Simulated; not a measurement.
# I_N in Si₃N₄: formation energy and charge states

I on an N site (I_N) in Si₃N₄ (P6₃/m), in a supercell of 126 atoms. The total energies were computed with PBEsol. Formation energies are given with chemical potentials of the pure elements. For N that is the N-rich limit. Other conditions shift all charge states alike, by an amount that depends on the compounds of I too. Each straight piece belongs to one charge state, whose charge is the slope; dots mark the transition levels.

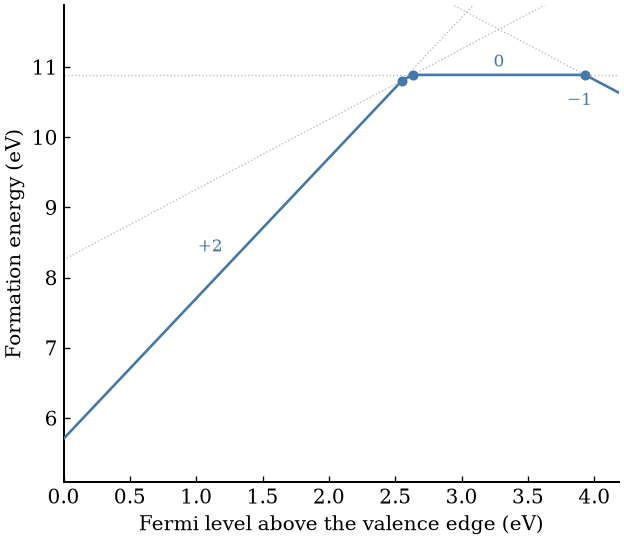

As the Fermi level rises through the gap, the lowest state goes +2 → +1 → 0 → −1. The transition levels are ε(+2/+1) = 2.55 eV, ε(+1/0) = 2.63 eV and ε(0/−1) = 3.93 eV above the valence edge. The range of +1 is narrower than the shift that the finite-size corrections give these levels, so it is uncertain.

| charge state | formation energy at the valence edge (eV) | at the conduction edge (eV) |
| --- | --- | --- |
| +2 | 5.70 | 14.08 |
| +1 | 8.26 | 12.44 |
| 0 | 10.89 | 10.89 |
| −1 | 14.82 | 10.63 |

Charge states from +2 to −1 were run. Charged states carry corrections for the periodic images and the potential's zero, of up to 1.38 eV. PBEsol gives a gap of 4.19 eV, probably less than the measured one, and it can misplace deep levels by an eV or more. The chemical potential of I is that of the pure element; where a compound with the host's elements holds it more firmly, the true limit is lower, which raises all these energies alike and leaves the levels alone.

Measured cost of this study's runs, whether or not they are used above, all on 4 threads of Arm Neoverse V1, shared host:

| run | level | formula | atoms | charge | k-mesh | cutoff | runs | wall time |
| --- | --- | --- | --- | --- | --- | --- | --- | --- |
| relaxation of atoms | PBEsol, spin-polarised | Si54IN71 | 126 | -1 | 1×1×1 | 420 eV | 1 | 16 min |
| relaxation of atoms | PBEsol | Si54IN71 | 126 | 0 | 1×1×1 | 420 eV | 1 | 8.5 min |
| relaxation of atoms | PBEsol, spin-polarised | Si54IN71 | 126 | +1 | 1×1×1 | 420 eV | 1 | 12 min |
| relaxation of atoms | PBEsol | Si54IN71 | 126 | +2 | 1×1×1 | 420 eV | 1 | 6 min |
| relaxation of atoms | PBEsol | Si3N4 | 42 | 0 | 1×1×3 | 420 eV | 1 | 11 s |
| SCF and bands | PBEsol | Si3N4 | 14 | 0 | 4×4×9 | 420 eV | 2 | 11 to 12 s each |
| SCF and fields at the nuclei, from a saved state | PBEsol, spin-polarised | Si54IN71 | 126 | -1 | 2×2×2 | 420 eV | 1 | 8.2 min |
| SCF, from a saved state | PBEsol | Si54IN71 | 126 | 0 | 2×2×2 | 420 eV | 4 | 3.3 to 6.4 min each |
| SCF and fields at the nuclei, from a saved state | PBEsol, spin-polarised | Si54IN71 | 126 | +1 | 2×2×2 | 420 eV | 1 | 8 min |
| SCF, from a saved state | PBEsol | Si54IN71 | 126 | +2 | 2×2×2 | 420 eV | 1 | 3.7 min |
| SCF | PBEsol | Si3N4 | 42 | 0 | 2×2×6 | 420 eV | 1 | 17 s |
| place-levels (post-processing) | PBEsol | Si54IN71 | 126 | 0 | – | – | 1 | 0.71 s |

Each time is that of one step. Some steps read the files of earlier runs, which need not all be listed here.
